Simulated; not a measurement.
AlCr₂: single-point calculation

- system: AlCr₂ (I4/mmm, 6 atoms in the cell)
- method: DFT PBE, scalar-relativistic, plane waves, PAW, spin-polarised

The structure derives from a Materials Project entry. Figures and captions count atoms from 1; the log counts them from 0 in places.

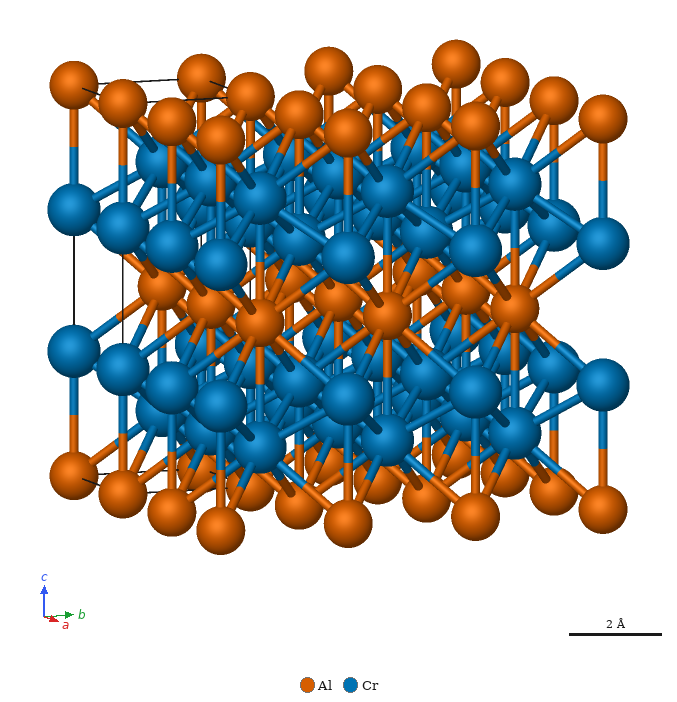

Fig. 1: The structure as given in the input (ball-and-stick view of the cell of the calculation, repeated 3 × 3 × 1, seen slightly off an axis).

**Input**
```yaml
crystal:
  lattice:
    - [2.9826244238, 0.0, 0.0]
    - [0.0, 2.9826244238, 0.0]
    - [0.0, 0.0, 8.6232943991]
  atoms:
    - { symbol: Al, position: [0.0, 0.0, 0.0] }
    - { symbol: Cr, position: [0.0, 0.0, 0.3186585727], spin: 1.3 }
    - { symbol: Cr, position: [0.0, 0.0, 0.6813414273], spin: 1.3 }
    - { symbol: Al, position: [0.5, 0.5, 0.5] }
    - { symbol: Cr, position: [0.5, 0.5, 0.8186585844], spin: -1.3 }
    - { symbol: Cr, position: [0.5, 0.5, 1.1813414156], spin: -1.3 }
basis:
  ecutwfc: 420
  ecutrho_ratio: 4
kpoints:
  mp_grid: { grid: [14, 14, 6] }
hamiltonian:
  xc: pbe
scf:
  occupations: { method: fermi_dirac, width: 0.05 }
  lower_state_search: "off"
output:
  forces: true
  stress: true
  eigenvalues: true
  populations: true
  eigenstates:
    nscf_kmesh: { grid: [12, 12, 4] }
    top_band: c60
    exchange_couplings: { magnetic: [{ species: Cr }] }
magnetization:
  spin_polarized: true
checkpoint:
  read: start.run
  write: ck
  compress: false
  write_wavefunctions: false
  write_every: 100000
```

Launch command:
```bash
dft run input.yaml --threads 2 --pin off --max-ram 5120MiB --backend cpu --events-out ev --progress --plain --runs-dir out
```

**What the program printed**
```
Warning: checkpoint.read: spin seed differs: saved 97adf6b8c995…, current 40a853840e6f…; the loaded state replaces the seed-built initial guess (but the starting_ns of a DFT+U solve that opens without the state's occupation matrices), so the run may converge into the producing seed's basin, or, where the symmetry group that follows from this deck's starting moments and starting_ns does not hold the saved magnetisation, lose that magnetisation at its first build. Where atoms have moved since the state was saved, this difference can also decide whether moments are moved with them. A self-consistent run of this deck without the state starts from its starting moments and, under a DFT+U term, its starting_ns
Engine: dft, x86_64-unknown-linux-gnu
Pseudopotentials: kind: paw
Pseudopotential: Al, paw, valence charge 3, recommended cutoff 420 eV (normal), Al.paw
Pseudopotential: Cr, paw, valence charge 14, recommended cutoff 420 eV (normal), Cr.paw
Functional definition: PBE
  parameter kappa = 0.804
  parameter beta = 0.06672455060314922
  exchange = pbe_x(kappa = kappa, mu = beta*pi^2/3)
  correlation = pbe_c(beta = beta)
Crystal: 6 atoms, lattice volume = 76.713 Å³
Basis set: ecut = 420 eV, 1449 PW (Γ), exchange–correlation on 40×40×120 points (8 copies of the dense FFT grid, shifted against one another)
Bands: 41, of which v1, the nominal top of the filled ones, is band 31 counted from 1 (30 counted from 0)
Symmetry: 16 space group operations
Space group: P4/mmm (ITA 123), of the structure as read, at distance tolerance 4.2e-5 Å
Magnetic group: BNS 123.350 (UNI 1010), of the structure as read, at distance tolerance 4.2e-5 Å
k-points: 144 of 1176
Non-local potential: Al, projectors of the file, l = 0: 2, l = 1: 2, l = 2: 1
Non-local potential: Cr, projectors of the file, l = 0: 3, l = 1: 2, l = 2: 3, l = 3: 1
PAW form: soft (Blöchl's): semilocal exchange-correlation on the pseudo side does not see the compensation charge
PAW one-centre angular grid: Al, 110 points (default); XC on 64 Gauss nodes
PAW one-centre angular grid: Cr, 590 points (default); XC on 64 Gauss nodes
Initial density: read from a saved state, or passed on in memory by an earlier SCF of this step, an earlier step, the calling program or the single point that the run made first
Stability of the state it starts from, as read at its close in the collinear treatment: not read negative (Ritz values of 1 − χ₀K, real part plus size of imaginary part, from 0.22 to 0.29, by its mixing steps under the symmetry group of the SCF that read it); its run was given moments
Starting moments: Σ|m| = 5.2 μB on 4 of 6 sites; this step starts from the density that it was given
Initial wavefunctions: pseudopotential atomic-orbital guess
Functional: x = pbe(κ = 0.804, μ = 0.2195149727645171), c = pbe(β = 0.06672455060314922)
the translation (0.5, 0.5, 0.5) carries every atom to within crystal.symmetry.tolerance of an atom of its element with the starting moment reversed, but both spin channels are solved: the run starts from a saved state that isn't shown to keep it, or this solve from the single point that its walk made first
iter 1 solved again at ethr=2.49e-7 eV; its pass at ethr=3.10e-3 eV (dr2=1.54e-4 eV) is discarded
SCF iter   1: F=—  HF=-14586.818545 eV  |F-HF|=—  |Δ(HF+E_count)|=         —  Δρ=1.43e-4 (↑1.43e-4 ↓1.43e-4)  dr2=2.07e-5  dr2_m=1.05e-5  M=0.000 μB ∫|m|=5.388 μB  β_m=0.30  ethr=2.49e-7  ⟨swp⟩=2.9  Hψ=69797  notcnv=0
preconditioner: auto → Kerker (q_TF=auto, 2.633 Å⁻¹)  [metal: Δε(μ)=0.033 eV  Ē_g=4.306 eV  σ=0.050 eV  W_gap=0.16  n_scr=26 (ndim 8)  ℏωp=23.2 eV  f_vac=0.000  D(μ)=1.79/eV (n_scr^D=4)]
spin=Collinear: Kerker preconditioning applied to the charge; magnetization (m = ρ↑ − ρ↓) channel mixes plain (no charge-response kernel on spin).
SCF iter   2: F=—  HF=-14586.818555 eV  |F-HF|=—  |Δ(HF+E_count)|=   1.05e-5  Δρ=1.25e-4 (↑1.25e-4 ↓1.25e-4)  dr2=8.26e-6  dr2_m=9.58e-6  M=0.000 μB ∫|m|=5.387 μB  β_m=0.65  ethr=3.34e-8  ⟨swp⟩=1.5  Hψ=12252  notcnv=0
SCF iter   3: F=—  HF=-14586.818562 eV  |F-HF|=—  |Δ(HF+E_count)|=   6.74e-6  Δρ=7.99e-5 (↑7.99e-5 ↓7.92e-5)  dr2=3.86e-6  dr2_m=3.79e-6  M=0.000 μB ∫|m|=5.382 μB  β_m=0.64  ethr=1.33e-8  ⟨swp⟩=2.0  Hψ=16126  notcnv=0
SCF iter   4: F=—  HF=-14586.818565 eV  |F-HF|=—  |Δ(HF+E_count)|=   2.45e-6  Δρ=5.69e-5 (↑5.12e-5 ↓5.69e-5)  dr2=7.71e-7  dr2_m=1.85e-6  M=-0.000 μB ∫|m|=5.376 μB  β_m=0.91  ethr=6.23e-9  ⟨swp⟩=2.0  Hψ=18675  notcnv=0
SCF iter   5: F=—  HF=-14586.818567 eV  |F-HF|=—  |Δ(HF+E_count)|=   1.82e-6  Δρ=6.04e-5 (↑6.04e-5 ↓3.44e-5)  dr2=1.09e-5  dr2_m=1.46e-7  M=0.000 μB ∫|m|=5.370 μB  β_m=0.76  ethr=1.24e-9  ⟨swp⟩=2.0  Hψ=20159  notcnv=0  recentre
SCF iter   6: F=—  HF=-14586.818566 eV  |F-HF|=—  |Δ(HF+E_count)|=   5.64e-8  Δρ=5.55e-5 (↑3.27e-5 ↓5.55e-5)  dr2=9.44e-6  dr2_m=1.16e-7  M=-0.000 μB ∫|m|=5.370 μB  β_m=0.66  ethr=1.24e-9  ⟨swp⟩=2.1  Hψ=19043  notcnv=0
SCF iter   7: F=-14586.818566 eV  HF=-14586.818566 eV  |F-HF|=2.31e-8  |Δ(HF+E_count)|=   2.39e-7  Δρ=4.01e-6 (↑4.01e-6 ↓3.82e-6)  dr2=4.40e-8  dr2_m=1.63e-9  M=0.000 μB ∫|m|=5.368 μB  ethr=1.61e-10  ⟨swp⟩=2.0  Hψ=38682  notcnv=0
SCF 1 converged in 7 iterations: F = -14586.818566 eV  dr2 = 4.40e-8
  greatest PAW one-centre occupation: 1.000 electrons in one spin orbital (limit 2), on the Cr atom at site 2 (counted from 0), in its partial waves of l = 0
```

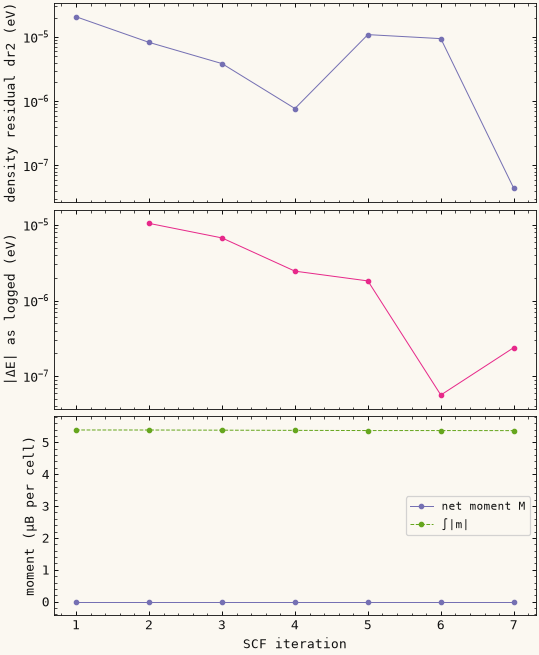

Fig. 2: Convergence of the self-consistent field: density residual dr2, size of the energy change and magnetic moment against the SCF iteration. The residual comes down, with one marked jump up, by a factor of about 15, at step 5. The net moment stays at 0.0 μB per cell.

```
NSCF: frozen V_eff on 84 k-points
Exchange couplings: 0 of 2 parts done
Exchange couplings: 1 of 2 parts done
Exchange couplings: 0 of 12 parts done
Exchange couplings: 1 of 12 parts done
Exchange couplings: 2 of 12 parts done
Exchange couplings: 3 of 12 parts done
Exchange couplings: 4 of 12 parts done
Exchange couplings: 5 of 12 parts done
Exchange couplings: 6 of 12 parts done
Exchange couplings: 7 of 12 parts done
Exchange couplings: 8 of 12 parts done
Exchange couplings: 9 of 12 parts done
Exchange couplings: 10 of 12 parts done
Exchange couplings: 11 of 12 parts done
SCF converged after 7 iterations
Magnetization: 0.0000 μB (31.0000 up, 31.0000 down)
Absolute magnetization: 5.3696 μB (∫|ρ↑−ρ↓|, with the PAW one-centre terms)
Spin contamination: 1.5023 ħ² per cell (⟨S²⟩ above its minimum at these occupations)
Per-site moments (μB) at R_I (Å): [(0.026287871655481722, 1.0830282244539144), (1.176582529481744, 0.9977196819277658), (1.1765825294817438, 0.9977196819277656), (-0.026287724097882468, 1.083028249241683), (-1.1765825440407423, 0.9977196819277656), (-1.1765825440407427, 0.9977196819277658)]
Free energy (F): -14586.818566 eV
Harris-Foulkes:  -14586.818566 eV  (|F-HF|=2.31e-8)
Internal energy: -14586.801971 eV  (E = F + TS)
E sigma→0 (E₀):  -14586.810268 eV
Entropy (-TS):   -0.016595 eV (-2.766 meV/atom)
Fermi energy:    15.002239 eV
--- Per-component energies (eV) ---
  E_band       = -752.957963
  E_kinetic    = 1424.572334
  E_local      = -6815.052747  (includes V_loc(G=0)·N_el)
  E_nonlocal   = 339.884428
  E_hartree    = 3021.790886
  E_xc         = -640.843243
  E_vxc        = -774.068273  (∫ρ·V_xc dr)
  E_paw        = -5719.193965  (= ΣΔE_a)
  E_vpaw       = -971.866202  (= ΣTr[D̂ρ^β])
  E_aug_tail   = 0.001661  (compensation charges beyond the density's cutoff)
  E_ewald      = -6197.961324
  E_smearing   = -0.016595  (= −TS)
  E_closure    = 0.000000  (closes the sum)
  Σ components = -14586.818566   (vs F -14586.818566, Δ=0.00e0)
--- Forces (eV/Å), atoms counted from 1 ---
  atom   1  Al    -0.00000000     0.00000000     0.00000000
  atom   2  Cr    -0.00000000     0.00000000    -0.00837177
  atom   3  Cr     0.00000000     0.00000000     0.00837177
  atom   4  Al    -0.00000000    -0.00000000     0.00000000
  atom   5  Cr    -0.00000000     0.00000000    -0.00835414
  atom   6  Cr     0.00000000     0.00000000     0.00835414
  max |Σ_I F_I| component: 1.73e-18 eV/Å
--- Stress (GPa, compression-positive) ---
       -0.020913       0.000000      -0.000000
        0.000000      -0.020913      -0.000000
       -0.000000      -0.000000       0.048769
  P = ⅓ Tr σ = 0.0023 GPa (0.023 kbar)
--- Band table (eV; the first three rows and the last of 288) ---
  k-point 0 ↑: bands = ["-57.1029", "-57.1005", "-55.8101", "-55.8075", "-28.4858", "-28.4532", "-28.4498", "-28.4498", "-28.4473", "-28.4473", "-27.1766", "-27.1413", "-27.1336", "-27.1336", "-27.1309", "-27.1309", "5.4323", "6.8249", "8.5181", "10.9744", "11.5247", "11.7571", "12.2657", "12.8258", "14.0797", "14.0797", "14.1636", "14.2090", "14.4911", "14.4911", "15.0481", "15.3488", "15.3488", "15.5292", "16.0534", "16.0534", "16.1202", "17.0815", "17.1513", "17.5102", "18.2382"]
  k-point 1 ↑: bands = ["-57.1029", "-57.1005", "-55.8101", "-55.8076", "-28.4858", "-28.4533", "-28.4498", "-28.4498", "-28.4473", "-28.4473", "-27.1765", "-27.1414", "-27.1336", "-27.1336", "-27.1309", "-27.1309", "5.4898", "6.6430", "8.7626", "10.8391", "11.5380", "11.7408", "12.2768", "12.8004", "14.0806", "14.0806", "14.1660", "14.2065", "14.4860", "14.4860", "15.0792", "15.3726", "15.3726", "15.4999", "16.0260", "16.0260", "16.1198", "17.0855", "17.1474", "17.1956", "18.7950"]
  k-point 2 ↑: bands = ["-57.1028", "-57.1005", "-55.8101", "-55.8076", "-28.4857", "-28.4534", "-28.4497", "-28.4497", "-28.4473", "-28.4473", "-27.1763", "-27.1416", "-27.1335", "-27.1335", "-27.1310", "-27.1310", "5.6589", "6.2849", "9.2958", "10.4627", "11.5741", "11.6987", "12.3015", "12.7496", "14.0824", "14.0824", "14.1721", "14.2002", "14.4760", "14.4760", "15.1607", "15.4220", "15.4259", "15.4259", "15.9651", "15.9651", "16.1191", "16.8953", "17.0955", "17.1375", "19.7822"]
  k-point 143 ↓: bands = ["-57.0756", "-57.0733", "-55.8008", "-55.7984", "-28.5775", "-28.5775", "-28.5746", "-28.5746", "-28.4570", "-28.4269", "-27.1967", "-27.1967", "-27.1935", "-27.1935", "-27.1644", "-27.1322", "10.6666", "10.9351", "11.3858", "11.6224", "11.7214", "11.7214", "12.2240", "12.2240", "13.2990", "13.2990", "13.7907", "13.7907", "14.3866", "14.6964", "15.6758", "15.6758", "15.7297", "15.8550", "15.8710", "16.0325", "16.0325", "16.4331", "16.9201", "16.9374", "18.0830"]
--- Löwdin populations: 6 sites ---
  site symbol       q [e]    m [muB]
     0     Al      3.2438     0.0833
     1     Cr     13.7912     1.3773
     2     Cr     13.7912     1.3773
     3     Al      3.2438    -0.0833
     4     Cr     13.7912    -1.3773
     5     Cr     13.7912    -1.3773
  spilling = 0.005605 (of n_electrons = 62.000000)
```

**File populations.tsv**
```
# site	symbol	l	j	q_up	q_dn
# orbitals = lowdin
# n_electrons = 62.000000
# spilling = 0.005605
0	Al	0_3S	-	0.444194	0.424213
0	Al	1_3P	-	1.219363	1.156069
1	Cr	0_3S	-	0.989274	0.989841
1	Cr	0_4S	-	0.274233	0.258505
1	Cr	1_3P	-	2.992694	2.994247
1	Cr	2_3D	-	3.328032	1.964365
2	Cr	0_3S	-	0.989274	0.989841
2	Cr	0_4S	-	0.274233	0.258505
2	Cr	1_3P	-	2.992694	2.994247
2	Cr	2_3D	-	3.328032	1.964365
3	Al	0_3S	-	0.424213	0.444194
3	Al	1_3P	-	1.156069	1.219363
4	Cr	0_3S	-	0.989841	0.989274
4	Cr	0_4S	-	0.258505	0.274233
4	Cr	1_3P	-	2.994247	2.992694
4	Cr	2_3D	-	1.964370	3.328036
5	Cr	0_3S	-	0.989841	0.989274
5	Cr	0_4S	-	0.258505	0.274233
5	Cr	1_3P	-	2.994247	2.992694
5	Cr	2_3D	-	1.964370	3.328036
```

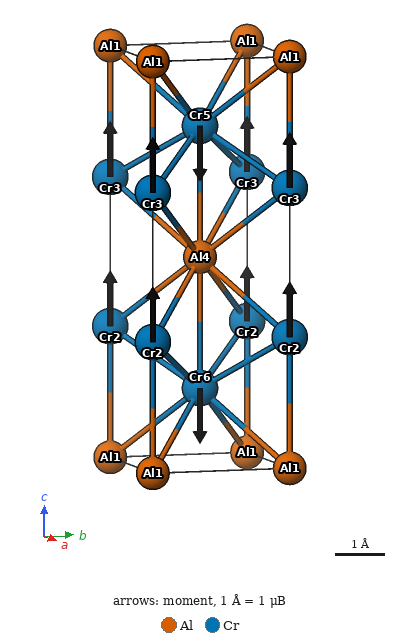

Fig. 3: Magnetic moments of the sites as black arrows (ball-and-stick view of the cell of the calculation, seen slightly off an axis; atoms are numbered from 1 in the order of the input); small moments hardly show. The run is collinear, so the axis drawn is arbitrary. Site moments: Cr5, Cr6 (−1.18 μB); Cr2, Cr3 (1.18 μB). They are counted near the atoms and needn't add up to the moment of the cell.

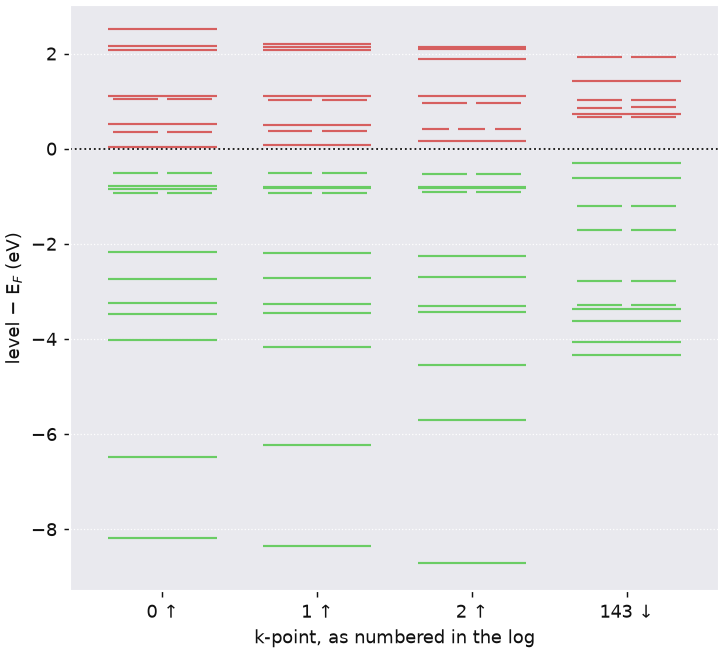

Fig. 4: Kohn–Sham levels near the Fermi level (dotted) at the few k-points that the log prints; levels within 0.02 eV of each other stand side by side. The system is metallic on the full mesh.

**Results in brief**

```csv
quantity,value
outcome,converged
space group (tolerance 0.01 Å),I4/mmm (139)
electrons treated,62
free energy,−14586.8186 eV
Fermi energy,15.002 eV
gap on the k-point mesh,none (metallic)
net moment of the cell,0.00 μB
integrated absolute moment,5.37 μB
pressure,0.00 GPa
largest force (length of the vector),0.008 eV/Å
hardware,"2 threads of AMD EPYC (Zen 5), 64 GiB of memory available, shared host"
wall time,5.5 min (CPU time 11 min)
peak memory,1.9 GiB
```
